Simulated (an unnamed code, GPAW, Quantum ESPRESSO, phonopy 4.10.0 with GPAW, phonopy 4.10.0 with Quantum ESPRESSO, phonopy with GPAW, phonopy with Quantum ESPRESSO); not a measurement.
# ZrS2 (P-3m1): converging finite-displacement phonons

Aim: how the phonons of ZrS2 (P-3m1) from displaced cells move with one setting.

Main program and level: Quantum ESPRESSO 7.5; DFT LDA, scalar-relativistic, plane waves, JTH PAW pseudopotentials (first level).

### 1. Starting point

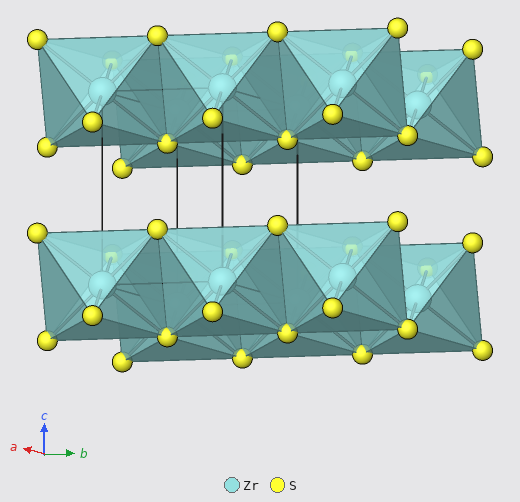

The cell as given, from a free direction (zirconium light teal, sulfur yellow). 1×2×1 cells are drawn. Some periodic images of atoms are drawn too.

### 2. A first look

A cheap run with smearing and empty bands tells whether the crystal has a gap, which sets the smearing width and the k meshes later on.

This step: DFT LDA, scalar-relativistic, plane waves, PAW; PAW set soft_1 (unnamed code).

File input.yaml:

```yaml
crystal:
  lattice:
    - [3.69138255, 0.0, 0.0]
    - [-1.84569127, 3.19683106, 0.0]
    - [0.0, 0.0, 6.04107701]
  atoms:
    - { symbol: Zr, position: [0.0, 0.0, 0.0] }
    - { symbol: S, position: [0.66666667, 0.33333333, 0.76209003] }
    - { symbol: S, position: [0.33333333, 0.66666667, 0.23790997] }
kpoints:
  mp_grid: { grid: [6, 6, 4] }
hamiltonian:
  xc: lda
  pseudopotentials: { kind: paw, paw: { folder: soft_1 }, xc_functional: pbe }
scf:
  occupations: { method: gaussian, width: 0.1 }
output:
  forces: true
  stress: true
  eigenvalues: true
```

Run with:

```
$ dft run input.yaml --threads 4 --pin off --max-ram 9216MiB --backend cpu --events-out ev --progress --plain --runs-dir out
```

Numbers of over 12 decimals in the logs are rounded to 6 here.

The log of the run:

```text
Engine: dft, aarch64-unknown-linux-gnu
Pseudopotentials: kind: paw
Pseudopotential: Zr, paw, valence charge 12, recommended cutoff 420 eV (normal), soft_1/Zr.paw
Pseudopotential: S, paw, valence charge 6, recommended cutoff 420 eV (normal), soft_1/S.paw
Functional definition: SPW92
  exchange = slater_x
  correlation = pw_c
Crystal: 3 atoms, lattice volume = 71.289 Å³
Basis set: ecut = 420 eV, 1389 PW (Γ)
Bands: 16, of which v1, the nominal top of the filled ones, is band 12 counted from 1 (11 counted from 0)
Symmetry: 12 space group operations
Space group: P-3m1 (ITA 164), of the structure as read, at distance tolerance 4.1e-5 Å
k-points: 24 of 144
Non-local potential: Zr, projectors of the file, l = 0: 3, l = 1: 2, l = 2: 2, l = 3: 1
Non-local potential: S, projectors of the file, l = 0: 2, l = 1: 2, l = 2: 1
PAW form: soft (Blöchl's): semilocal exchange-correlation on the pseudo side does not see the compensation charge
[...]
E_ewald      = -1268.283280
  E_core_change = 0.676796  (= ΣΔE_core)
  E_smearing   = -0.000000  (= −TS)
  E_closure    = 0.000000  (closes the sum)
  Σ components = -5821.200196   (vs F -5821.200196, Δ=0.00e0)
--- Forces (eV/Å), atoms counted from 1 ---
  atom   1  Zr     0.00000000    -0.00000000     0.00000000
  atom   2  S     -0.00000000     0.00000000     0.30516028
  atom   3  S      0.00000000    -0.00000000    -0.30516028
  max |Σ_I F_I| component: 9.25e-18 eV/Å
--- Stress (GPa, compression-positive) ---
       -5.000353      -0.000000      -0.000000
       -0.000000      -5.000353       0.000000
        0.000000       0.000000      -3.423891
  P = ⅓ Tr σ = -4.4749 GPa (-44.749 kbar)
--- Band table (eV; the first three rows and the last of 24) ---
  k-point 0: bands = [... 8 lower, 3.4262, 6.1335, 6.1335, 6.1628, 7.6878, 7.6878, 8.5150, 11.1780]
  k-point 1: bands = [... 8 lower, 3.4399, 5.3930, 6.0829, 6.0829, 7.6744, 7.6744, 8.7329, 11.3231]
  k-point 2: bands = [... 8 lower, 3.4540, 4.5565, 6.0334, 6.0334, 7.6608, 7.6608, 8.8407, 11.4776]
  k-point 23: bands = [... 8 lower, 3.1246, 4.3274, 4.4628, 4.4628, 8.3854, 9.0362, 9.0362, 11.6687]
[key lines of the parts left out:]
SCF converged after 8 iterations
Free energy (F): -5821.200196 eV
Fermi energy:    6.647694 eV
```

Elapsed: 1.3 s, on 4 threads of Arm Neoverse V1, shared host; peak memory 0.32 GiB; 2.7 s of CPU time.

Numbers from this step:

* pressure: -4.475 GPa
* gap on the k-mesh: 0.9498 eV
* volume per atom: 23.76 Å³

A gap of 0.95 eV opens on this mesh, so the crystal is taken as an insulator; the start stands at -4.5 GPa.

### 3. Relaxing the cell, Quantum ESPRESSO LDA

A level has its own equilibrium cell, which is sought here; levels that aren't relaxed below take the first one's cell. Plane waves with JTH PAW potentials: the basis doesn't move with the atoms and converges with the cutoff.

This step: DFT LDA, scalar-relativistic, plane waves, JTH PAW pseudopotentials (Quantum ESPRESSO 7.5).

File relax.py:

```python
import os
import numpy as np
from ase.io import read, write
from ase.calculators.espresso import Espresso, EspressoProfile
from ase.constraints import FixSymmetry
from ase.optimize import BFGS
from ase.filters import FrechetCellFilter

def calculator(label):
    return Espresso(profile=EspressoProfile(command='mpirun -n 4 pw.x -nk 4', pseudo_dir=os.path.abspath('pseudo')), directory=label,
                    pseudopotentials={'Zr': 'Zr.upf', 'S': 'S.upf'}, kpts=(9, 9, 4),
                    input_data=dict(ecutwfc=54.0, ecutrho=270.0, occupations='smearing', smearing='gaussian', degauss=0.002, conv_thr=1e-10,
                                    mixing_beta=0.7, electron_maxstep=200, tprnfor=True, tstress=True))

atoms = read('POSCAR')
atoms.set_constraint(FixSymmetry(atoms, symprec=1e-3))
atoms.calc = calculator('relax')
opt = BFGS(FrechetCellFilter(atoms), trajectory='relax.traj')
if not opt.run(fmax=0.002, steps=80):
    raise RuntimeError('relaxation not converged')
print('cell', atoms.cell.cellpar().round(4), 'volume per atom', round(atoms.get_volume() / len(atoms), 4))
```

File POSCAR:

```
Zr S 
 1.0000000000000000
     3.6913825500000002    0.0000000000000000    0.0000000000000000
    -1.8456912700000001    3.1968310600000001    0.0000000000000000
     0.0000000000000000    0.0000000000000000    6.0410770100000004
 Zr  S  
   1   2
Direct
  0.0000000000000000  0.0000000000000000  0.0000000000000000
  0.6666666700000000  0.3333333300000000  0.7620900300000001
  0.3333333300000000  0.6666666700000000  0.2379099700000000
```

Run with:

```
$ python relax.py
```

The log of the run:

```text
[banners, grids, parts of the stress and lines that vanish by symmetry left out]
[clock times left out]
Step          Energy          fmax
BFGS:    0    -5813.109310        0.769092
BFGS:    1    -5813.129458        0.604061
BFGS:    2    -5813.155648        0.287476
BFGS:    3    -5813.158086        0.268550
[...]
BFGS:    9    -5813.194285        0.014520
BFGS:   10    -5813.194325        0.000968
cell [  3.5953   3.5953   5.6517  90.      90.     120.    ] volume per atom 21.0897
```

Hardware: 4 MPI ranks.

The steps of the relaxation:

```tsv
step	energy less that of the first step (eV)	largest force (eV/Å)	volume (Å³)
1	0.0000	0.3027	71.29
2	-0.0201	0.1526	70.60
3	-0.0463	0.2902	68.51
4	-0.0488	0.2711	68.37
5	-0.0642	0.0200	66.51
6	-0.0647	0.0299	66.52
7	-0.0731	0.1153	65.96
8	-0.0807	0.1415	64.52
9	-0.0837	0.0824	63.53
10	-0.0850	0.0099	63.26
11	-0.0850	0.0004	63.27
```

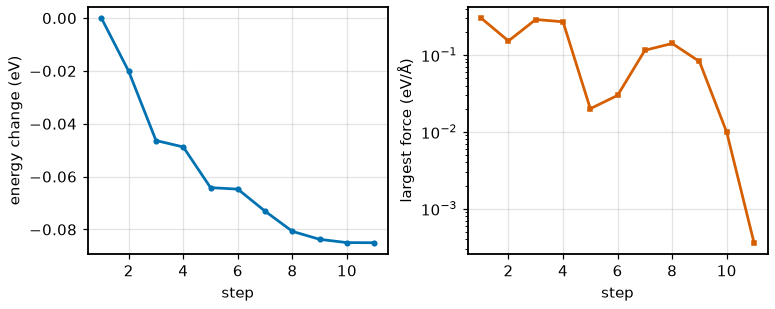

Energy and largest force along the relaxation.

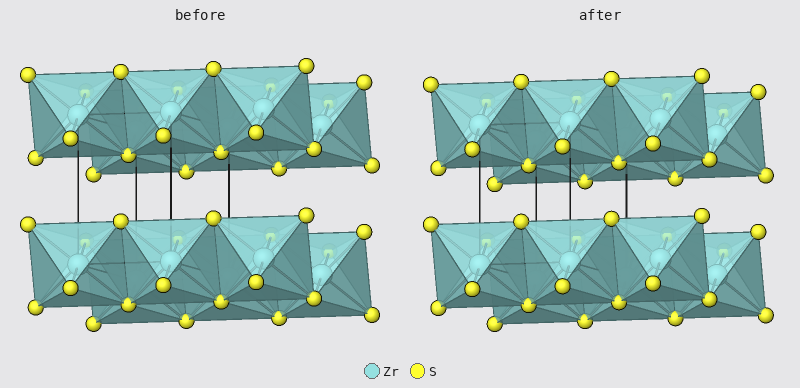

The structure before and after the relaxation, drawn at the same scale.

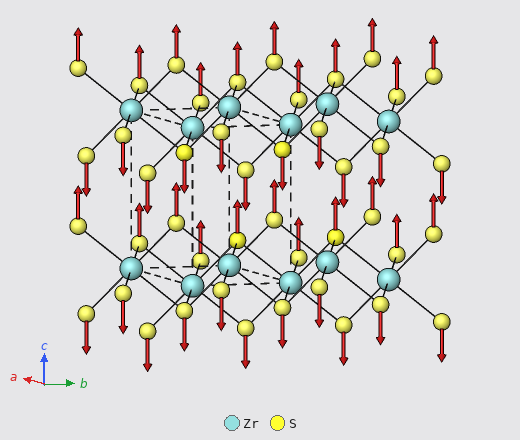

Displacements in the relaxation, exaggerated, measured against the changing cell; the longest in the cell stands for 0.11 Å. 1×2×1 cells are drawn. Some periodic images of atoms are drawn too.

```tsv
conventional cell, symmetrised	before	after	change
a (Å)	3.691	3.595	-2.6 %
b (Å)	3.691	3.595	-2.6 %
c (Å)	6.041	5.652	-6.4 %
volume (Å³/atom)	23.76	21.09	-11.2 %
```

The atoms that moved most (Å, as changes of fractional coordinates times the final cell):

```tsv
atom	dx	dy	dz	length
S3	0.000	0.000	0.106	0.106
S2	0.000	0.000	-0.106	0.106
```

Final coordinates:

```cif
data_structure
_symmetry_space_group_name_H-M 'P 1'
_symmetry_Int_Tables_number 1
_cell_length_a 3.5953
_cell_length_b 3.5953
_cell_length_c 5.6517
_cell_angle_alpha 90.000
_cell_angle_beta 90.000
_cell_angle_gamma 120.000
_cell_volume 63.27
loop_
_atom_site_label
_atom_site_type_symbol
_atom_site_fract_x
_atom_site_fract_y
_atom_site_fract_z
_atom_site_occupancy
Zr1 Zr 0.00000 0.00000 0.00000 1
S2 S 0.66667 0.33333 0.74325 1
S3 S 0.33333 0.66667 0.25675 1
```

Worked out from the results:

* volume per atom: 21.09 Å³

The cutoff is raised for this step, since the stress converges more slowly than the forces and a low one would shrink the cell.

### 4. Forces on displaced atoms, Quantum ESPRESSO LDA (own cell)

At the zone centre all cells move alike, so single atoms of the unit cell are moved, by 0.02 Å along the few directions that symmetry leaves unlike. A plane-wave run of another program serves as the yardstick of the series.

File forces.py:

```python
import os
import numpy as np
from ase.io import read, write
from ase.calculators.espresso import Espresso, EspressoProfile
from glob import glob

def calculator(label):
    return Espresso(profile=EspressoProfile(command='mpirun -n 4 pw.x -nk 4', pseudo_dir=os.path.abspath('pseudo')), directory=label,
                    pseudopotentials={'Zr': 'Zr.upf', 'S': 'S.upf'}, kpts=(9, 9, 4),
                    input_data=dict(ecutwfc=40.0, ecutrho=200.0, occupations='smearing', smearing='gaussian', degauss=0.002, conv_thr=1e-10,
                                    mixing_beta=0.7, electron_maxstep=200, tprnfor=True, tstress=False))

forces = []
for name in sorted(glob('POSCAR-*')):
    atoms = read(name, format='vasp')
    atoms.calc = calculator(name.replace('POSCAR', 'disp'))
    forces.append(atoms.get_forces())
    print(name, 'energy', round(atoms.get_potential_energy(), 6), 'eV  largest force', round(float(abs(forces[-1]).max()), 5), 'eV/A', flush=True)
np.save('forces.npy', np.array(forces))
```

File POSCAR:

```
Zr S 
 1.0000000000000000
     3.5953352971577357    0.0000000000000000    0.0000000000000000
    -1.7976676235788676    3.1136517168952293    0.0000000000000000
     0.0000000000000000    0.0000000000000000    5.6517476999999987
 Zr  S  
   1   2
Direct
  0.0000000000000000  0.0000000000000000  0.0000000000000000
  0.6666666666666667  0.3333333333333333  0.7432485000000000
  0.3333333333333334  0.6666666666666666  0.2567515000000000
```

File displace.py:

```python
import phonopy
from phonopy.interface.calculator import read_crystal_structure, write_supercells_with_displacements

cell, info = read_crystal_structure('POSCAR', interface_mode='vasp')
ph = phonopy.Phonopy(cell, supercell_matrix=[1, 1, 1], primitive_matrix='P')
ph.generate_displacements(distance=0.02)
write_supercells_with_displacements('vasp', ph.supercell, ph.supercells_with_displacements)
ph.save('phonopy_disp.yaml')
print(len(ph.supercells_with_displacements), 'displaced supercells of', len(ph.supercell), 'atoms')
```

Run with:

```
$ python displace.py
$ python forces.py
```

The log of the run:

```text
POSCAR-001 energy -5813.179308 eV  largest force 0.24934 eV/A
POSCAR-002 energy -5813.179955 eV  largest force 0.16594 eV/A
POSCAR-003 energy -5813.179965 eV  largest force 0.16417 eV/A
```

Hardware: 4 MPI ranks.

The largest force components lie between 0.16 and 0.25 eV/Å. The forces are taken at 40 Ry, well under the cutoff of the relaxation, so they carry a larger basis error.

### 5. Force constants by phonopy, Quantum ESPRESSO LDA (own cell)

Forces over shifts give the constants, symmetry fills in the rest, and the drift of the forces is removed so that the acoustic modes vanish at Γ.

File phonons.py:

```python
import numpy as np
import phonopy

ph = phonopy.load('phonopy_disp.yaml', produce_fc=False, is_nac=False)
f = np.load('forces.npy')
ph.forces = f - f.mean(axis=1, keepdims=True)
ph.produce_force_constants()
ph.symmetrize_force_constants()
ph.run_qpoints([[0, 0, 0]])
print('THz', np.round(ph.qpoints.frequencies[0], 3))
ph.set_irreps([0, 0, 0], degeneracy_tolerance=0.05)
ph.show_irreps()
```

Run with:

```
$ python phonons.py
```

The log of the run:

```text
THz [-0.    -0.     0.     4.948  4.948  7.659  7.659  9.634  9.792]

-------------------------------
  Irreducible representations
-------------------------------
q-point: [0. 0. 0.]
Point group: -3m
Point group at q-point: -3m

Original rotation matrices:

     1         2         3         4         5         6
 --------  --------  --------  --------  --------  --------
  1  0  0  -1  0  0   0 -1  0   0  1  0  -1  1  0   1 -1  0
  0  1  0   0 -1  0   1 -1  0  -1  1  0  -1  0  0   1  0  0
  0  0  1   0  0 -1   0  0  1   0  0 -1   0  0  1   0  0 -1

     7         8         9        10        11        12
 --------  --------  --------  --------  --------  --------
  0  1  0   0 -1  0   1 -1  0  -1  1  0  -1  0  0   1  0  0
  1  0  0  -1  0  0   0 -1  0   0  1  0  -1  1  0   1 -1  0
  0  0 -1   0  0  1   0  0 -1   0  0  1   0  0 -1   0  0  1

Transformation matrix:

 1.000 -0.000  0.000
 0.000  1.000  0.000
 0.000  0.000  1.000

Rotation matrices after transformation matrix:

     E         i        C3        S6        C3        S6
 --------  --------  --------  --------  --------  --------
  1  0  0  -1  0  0   0 -1  0   0  1  0  -1  1  0   1 -1  0
  0  1  0   0 -1  0   1 -1  0  -1  1  0  -1  0  0   1  0  0
  0  0  1   0  0 -1   0  0  1   0  0 -1   0  0  1   0  0 -1

    C2'       sgd       C2'       sgd       C2'       sgd
 --------  --------  --------  --------  --------  --------
  0  1  0   0 -1  0   1 -1  0  -1  1  0  -1  0  0   1  0  0
  1  0  0  -1  0  0   0 -1  0   0  1  0  -1  1  0   1 -1  0
  0  0 -1   0  0  1   0  0 -1   0  0  1   0  0 -1   0  0  1

Character table:

  1 (  -0.000): Not found. Try adjusting tolerance value in IRREPS.
    ( 3,   0.0) ( 3, 180.0) ( 0,   0.0) ( 0,   0.0) ( 0,   0.0) ( 0,   0.0)
    ( 1, 180.0) ( 1,   0.0) ( 1, 180.0) ( 1,   0.0) ( 1, 180.0) ( 1,   0.0)

  4 (   4.948): Eu
    ( 2,   0.0) ( 2, 180.0) ( 1, 180.0) ( 1,   0.0) ( 1, 180.0) ( 1,   0.0)
    ( 0,   0.0) ( 0,   0.0) ( 0,   0.0) ( 0,   0.0) ( 0,   0.0) ( 0,   0.0)

  6 (   7.659): Eg
    ( 2,   0.0) ( 2,   0.0) ( 1, 180.0) ( 1, 180.0) ( 1, 180.0) ( 1, 180.0)
    ( 0,   0.0) ( 0,   0.0) ( 0,   0.0) ( 0,   0.0) ( 0,   0.0) ( 0,   0.0)

  8 (   9.634): A1g
    ( 1,   0.0) ( 1,   0.0) ( 1,   0.0) ( 1,   0.0) ( 1,   0.0) ( 1,   0.0)
    ( 1,   0.0) ( 1,   0.0) ( 1,   0.0) ( 1,   0.0) ( 1,   0.0) ( 1,   0.0)

  9 (   9.792): A2u
    ( 1,   0.0) ( 1, 180.0) ( 1,   0.0) ( 1, 180.0) ( 1,   0.0) ( 1, 180.0)
    ( 1, 180.0) ( 1,   0.0) ( 1, 180.0) ( 1,   0.0) ( 1, 180.0) ( 1,   0.0)
```

Worked out from the results:

```yaml
highest_optical_zone_centre_mode_no_lo_to_term: 326.6 cm⁻¹
lowest_optical_zone_centre_mode: 165.0 cm⁻¹
```

No LO-TO term; unit eigenvectors of the mass-weighted matrix. The modes at Γ (shares of kinetic energy by element, %):

```tsv
mode	frequency (cm⁻¹)	Zr %	S %
1	0.0	59	41
2	0.0	59	41
3	0.0	59	41
4	165.0	41	59
5	165.0	41	59
6	255.5	0	100
7	255.5	0	100
8	321.4	0	100
9	326.6	41	59
```

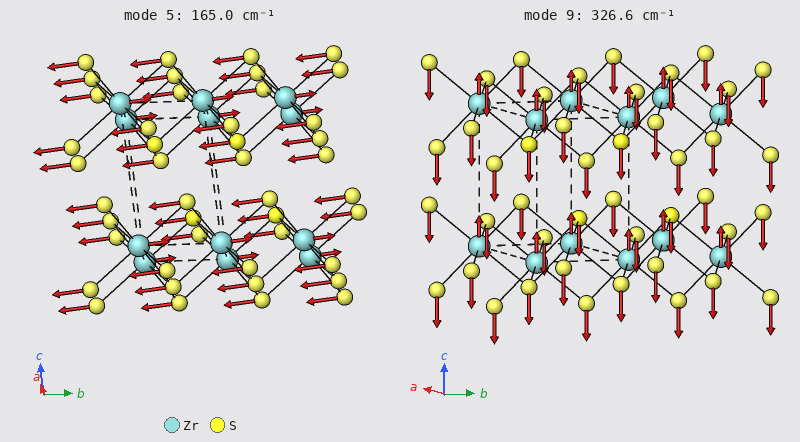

Displacement patterns of modes 5 and 9 at Γ; arrows are exaggerated. 1×2×1 cells are drawn. Some periodic images of atoms are drawn too.

The lowest optical mode at Γ lies at 165 cm⁻¹.

### 6. Displaced cells, basis dzp

Each added shell lets the density follow the moving atom better, at a higher cost. Atomic orbitals (dzp) on a grid make a smaller and less complete basis than plane waves.

This step: DFT LDA, scalar-relativistic, numerical atomic orbitals (dzp), GPAW PAW setups (GPAW 26.7.0).

File forces.py:

```python
import os
import numpy as np
from ase.io import read, write
from gpaw import GPAW, FermiDirac
from glob import glob
from ase.parallel import parprint, world

def calculator(label):
    return GPAW(mode='lcao', basis='dzp', h=0.14, xc='LDA', kpts={'size': (9, 9, 4), 'gamma': True},
                occupations=FermiDirac(0.01), convergence={'density': 1e-7}, maxiter=200, txt=label + '.txt')

forces = []
for name in sorted(glob('POSCAR-*')):
    atoms = read(name, format='vasp')
    atoms.calc = calculator(name.replace('POSCAR', 'disp'))
    forces.append(atoms.get_forces())
    parprint(name, 'energy', round(atoms.get_potential_energy(), 6), 'eV  largest force', round(float(abs(forces[-1]).max()), 5), 'eV/A', flush=True)
if world.rank == 0:
    np.save('forces.npy', np.array(forces))
```

POSCAR is that of step 4.

displace.py is that of step 4.

Run with:

```
$ python displace.py
$ mpirun -n 4 gpaw python forces.py
```

The log of the run:

```text
POSCAR-001 energy -21.683943 eV  largest force 0.37983 eV/A
```

Hardware: 4 MPI ranks.

The run was cut off at its time limit.

The time allotted to this level ran out, so this level gives no phonons.

### 7. Forces on displaced atoms, basis sz(dzp)

Atomic orbitals (sz(dzp)) on a grid make a smaller and less complete basis than plane waves.

This step: DFT LDA, scalar-relativistic, numerical atomic orbitals (sz(dzp)), GPAW PAW setups (GPAW 26.7.0).

forces.py, as its differences from that of step 6:

```diff
@@ -8,3 +8,3 @@
 def calculator(label):
-    return GPAW(mode='lcao', basis='dzp', h=0.14, xc='LDA', kpts={'size': (9, 9, 4), 'gamma': True},
+    return GPAW(mode='lcao', basis='sz(dzp)', h=0.14, xc='LDA', kpts={'size': (9, 9, 4), 'gamma': True},
                 occupations=FermiDirac(0.01), convergence={'density': 1e-7}, maxiter=200, txt=label + '.txt')
```

POSCAR is that of step 6.

displace.py is that of step 6.

The log of the run:

```text
POSCAR-001 energy -20.153148 eV  largest force 0.79779 eV/A
POSCAR-002 energy -20.143045 eV  largest force 0.81269 eV/A
POSCAR-003 energy -20.165369 eV  largest force 0.62526 eV/A
```

Hardware: 4 MPI ranks.

The largest force components lie between 0.63 and 0.81 eV/Å.

### 8. From forces to phonons, basis sz(dzp)

phonons.py is that of step 5.

Run with:

```
$ python phonons.py
```

The log of the run:

```text
THz [ 0.     0.     0.     5.651  5.651  7.254  7.254  9.238 10.113]

-------------------------------
  Irreducible representations
-------------------------------
q-point: [0. 0. 0.]
Point group: -3m
Point group at q-point: -3m

Original rotation matrices:

     1         2         3         4         5         6
 --------  --------  --------  --------  --------  --------
  1  0  0  -1  0  0   0 -1  0   0  1  0  -1  1  0   1 -1  0
  0  1  0   0 -1  0   1 -1  0  -1  1  0  -1  0  0   1  0  0
  0  0  1   0  0 -1   0  0  1   0  0 -1   0  0  1   0  0 -1

     7         8         9        10        11        12
 --------  --------  --------  --------  --------  --------
[...]
Transformation matrix:

 1.000 -0.000  0.000
 0.000  1.000  0.000
 0.000  0.000  1.000

Rotation matrices after transformation matrix:

     E         i        C3        S6        C3        S6
 --------  --------  --------  --------  --------  --------
[...]
C2'       sgd       C2'       sgd       C2'       sgd
 --------  --------  --------  --------  --------  --------
[...]
1  0  0  -1  0  0   0 -1  0   0  1  0  -1  1  0   1 -1  0
  0  0 -1   0  0  1   0  0 -1   0  0  1   0  0 -1   0  0  1

Character table:

  1 (  -0.000): Not found. Try adjusting tolerance value in IRREPS.
    ( 3,   0.0) ( 3, 180.0) ( 0,   0.0) ( 0,   0.0) ( 0,   0.0) ( 0,   0.0)
    ( 1, 180.0) ( 1,   0.0) ( 1, 180.0) ( 1,   0.0) ( 1, 180.0) ( 1,   0.0)

  4 (   5.651): Eu
    ( 2,   0.0) ( 2, 180.0) ( 1, 180.0) ( 1,   0.0) ( 1, 180.0) ( 1,   0.0)
[...]
6 (   7.254): Eg
[...]
8 (   9.238): A1g
[...]
9 (  10.113): A2u
    ( 1,   0.0) ( 1, 180.0) ( 1,   0.0) ( 1, 180.0) ( 1,   0.0) ( 1, 180.0)
    ( 1, 180.0) ( 1,   0.0) ( 1, 180.0) ( 1,   0.0) ( 1, 180.0) ( 1,   0.0)
```

The highest optical mode goes from 327 cm⁻¹ in the first run to 337 cm⁻¹ in the same cell.

### 9. The two compared: Quantum ESPRESSO LDA JTH PAW 40 (own cell) and GPAW LDA sz(dzp)

Modes are matched by rank at each shared wavevector, so modes of unlike symmetry can be paired where their order differs.

Numbers from this step:

```yaml
root_mean_square_difference: 17.1 cm⁻¹
largest_difference: 23.47 cm⁻¹
```

Mode numbers are those of the first run; the acoustic modes at Γ are left out. Frequencies side by side, by row:

```tsv
q (reciprocal lattice)	mode	Quantum ESPRESSO LDA JTH PAW 40 (own cell) (cm⁻¹)	GPAW LDA sz(dzp) (cm⁻¹)
0 0 0	4	165	188.5
0 0 0	5	165	188.5
0 0 0	6	255.5	242
0 0 0	7	255.5	242
0 0 0	8	321.4	308.1
0 0 0	9	326.6	337.3
```

The largest difference on the solved modes is 23.5 cm⁻¹, 7.2 % of the first level's highest frequency, between 165 and 188 cm⁻¹ as paired by rank.

### 10. Forces on displaced atoms, basis szp(dzp)

Atomic orbitals (szp(dzp)) on a grid make a smaller and less complete basis than plane waves.

This step: DFT LDA, scalar-relativistic, numerical atomic orbitals (szp(dzp)), GPAW PAW setups (GPAW 26.7.0).

forces.py, as its differences from that of step 7:

```diff
@@ -8,3 +8,3 @@
 def calculator(label):
-    return GPAW(mode='lcao', basis='sz(dzp)', h=0.14, xc='LDA', kpts={'size': (9, 9, 4), 'gamma': True},
+    return GPAW(mode='lcao', basis='szp(dzp)', h=0.14, xc='LDA', kpts={'size': (9, 9, 4), 'gamma': True},
                 occupations=FermiDirac(0.01), convergence={'density': 1e-7}, maxiter=200, txt=label + '.txt')
```

POSCAR is that of step 7.

displace.py is that of step 7.

Run with:

```
$ python displace.py
$ mpirun -n 4 gpaw python forces.py
```

The log of the run:

```text
POSCAR-001 energy -21.339084 eV  largest force 0.51721 eV/A
POSCAR-002 energy -21.333576 eV  largest force 0.53761 eV/A
```

The run was cut off at its time limit.

The time allotted to this level ran out, so this level gives no phonons.

(Continued in part 2 of 2.)

[Host names and launcher messages were left out of these logs when they were recorded.]

[Logs are printed without paths, hosts, clocks, repeated set-up lines and the standing remarks that a program may print on its own settings, such as how far it seeks lower states.]

[Hosts, paths, dates, database ids (printed as entryN), source tags and the programs' standing remarks are cut or masked in the printed files.]
